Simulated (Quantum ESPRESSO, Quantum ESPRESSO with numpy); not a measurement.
# GaSb: pressure against V/V0, fitted and tested on a withheld row

The database entry behind the starting cell differs from later determinations by our own check (about 0.4 % long), so it need not match the best structure at ambient conditions.

System: GaSb, 1 Ga and 1 Sb in the cell, space group F-43m. Cell as run: a = 4.390, b = 4.390, c = 4.390 Å, angles 60.0, 60.0, 60.0°, 2 atoms. From the study “GaSb: band edges against volume”.

Method: DFT PBE, scalar-relativistic, plane waves, PseudoDojo norm-conserving pseudopotentials, table sr-pbe-0.4.1-standard (Quantum ESPRESSO 7.5). Settings shared by all rows: cutoff 80 Ry, 8×8×8 k-mesh. Semilocal functionals usually give gaps that are too small, and light masses that are too light along with them. Spin–orbit coupling is left out, which can shift and split bands of the heavier elements.

Symmetry fixes shape and sites; hole masses are thermal values and scatter by a few per cent.

Computed values, one withheld:

```
V/V0  pressure (GPa)
0.88            7.98
0.91               ?
0.94            3.33
0.96            2.13
0.98            1.09
   1            0.12
1.02           -0.74
1.04           -1.51
1.06           -2.20
```

Q: Choose a law, fit it, and give the withheld pressure (V/V0 = 0.91).

**Law.** The bulk modulus is B = −dP/d ln V, and it changes with volume, so the pressure is fitted as a parabola in u = ln(V/0.98). In symbols, P = c0 + c1 u + c2 u², with pressure in GPa.

**Fit.** Least squares on 8 rows gives c0 = 1.0599, c1 = -50.7519 and c2 = 123.848.

```
V/V0          u  computed     fit  computed − fit
0.88   -0.10763      7.98   7.957           0.023
0.94  -0.041673      3.33   3.390          -0.060
0.96  -0.020619      2.13   2.159          -0.029
0.98          0      1.09   1.060           0.030
   1   0.020203      0.12   0.085           0.035
1.02   0.040005     -0.74  -0.772           0.032
1.04   0.059423     -1.51  -1.519           0.009
1.06   0.078472     -2.20  -2.160          -0.040
```

At V = 0.98, where u = 0, the slope gives B = −dP/d ln V = 50.8 GPa. The fit crosses zero pressure at u = 0.0221, V = 1.002.

**Prediction.** At V/V0 = 0.91, u = -0.074108, so the law predicts 5.501 GPa. The computed value is 5.46 GPa, 0.041 below the prediction (0.7 % of it). The row lies between fitted rows, so this is an interpolation. The miss is about equal to the rms residual of the fit, 0.035.

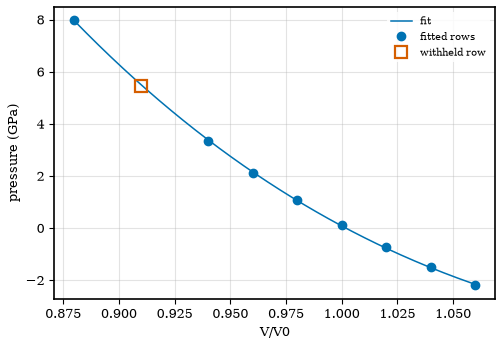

The rows, the fitted law and the withheld row.

Wall times in the study that this comes from, which may hold more runs than are used here (Quantum ESPRESSO's pw.x, PBE, GaSb, 2 atoms, cutoff 80 Ry), all on 4 MPI ranks of Arm Neoverse V1, shared host:

| run | k-mesh | dense mesh | runs | wall time |
| --- | --- | --- | --- | --- |
| SCF | 6×6×6 | – | 1 | 6.2 s |
| cell relaxation | 8×8×8 | – | 1 | 74 s |
| SCF | 8×8×8 | – | 10 | 12 to 16 s each |
| states at fixed density | 14×14×14 | 14×14×14 | 9 | 37 to 51 s each |
| bands at fixed density | – | – | 17 | 6.2 to 79 s each |

Each time is that of one step. Some steps read the files of earlier runs, which need not all be listed here.

[Launcher and loader lines and one remark on files are left out of these logs.]

[Logs are printed without paths, hosts, clocks, repeated set-up lines and the standing remarks that a program may print on its own settings, such as how far it seeks lower states.]

[Hosts, paths, dates, database ids (printed as entryN), source tags and the programs' standing remarks are cut or masked in the printed files.]
